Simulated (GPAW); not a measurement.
A computed O K-edge spectrum of one site in a crystal of Hf, O and Sr, with its zero at a photon energy of about 526.4 eV (raw 535.2 eV, less 8.8 eV of added terms; LDA puts this hole about 4 eV below PBE, itself good to a few eV). Method: GPAW, LDA, full core hole (charged cell) in a small cell, dipole transitions, broadening that rises with energy, without spin-orbit coupling.

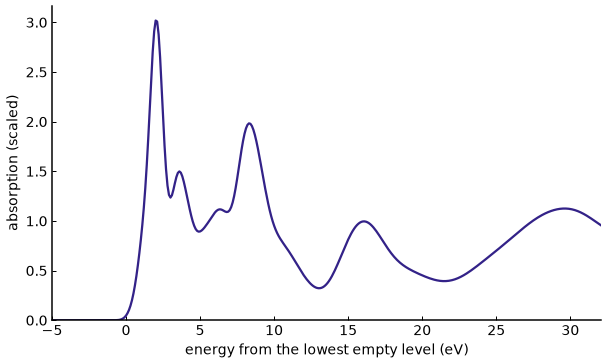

Energy from the lowest empty level; intensity scaled to a mean of 1 over the first 20 eV.

**Question.** Which coordination does this site have?

A K edge sees empty p states; the first features are O p mixed into the empty d states of the Hf neighbours, and the broad ones above probably into the cations' higher empty bands. It is atom 3 of SrHfO3 (Pm-3m), with 2 Hf at 2.06 Å (linear, site symmetry 4/mmm). Its main maxima below 24 eV lie at 2.0 eV (3.02), 3.6 eV (1.50), 8.3 eV (1.98) and 16.1 eV (1.00). A near-edge spectrum doesn't fix the structure by itself; it is matched against candidates. The mesh is coarse (0.27 Å⁻¹ between points), so small maxima may be mesh ripples. Lifetime broadening is put in by hand, and intensities beyond about 20 eV depend on it and on the partial waves; weight that the partial waves miss at high energy is lost. The structure is a published determination, not relaxed.

Run times and hardware (GPAW, LDA, SrHfO3, cutoff 500 eV), all on 4 MPI ranks of Arm Neoverse V1, shared host:

| run | atoms | k-mesh | spectrum's k-mesh | empty bands | core hole | wall time |
| --- | --- | --- | --- | --- | --- | --- |
| SCF | 5 | 6×6×6 | – | – | – | 15 s |
| core-level spectrum | 20 | 3×3×3 | 4×4×4 | 188 | FCH | 6.5 min |

[Hosts, paths, dates, database ids (printed as entryN), source tags and the programs' standing remarks are cut or masked in the printed files.]

[Lists of maxima count a maximum above −3 eV only where it reaches 4 % of the highest in the window and stands out from its surroundings by 2 % of it (1.5 % where it reaches 55 %); shoulders and weaker maxima are passed over, and of the rest the first, up to two pre-edge ones and the few strongest are named.]
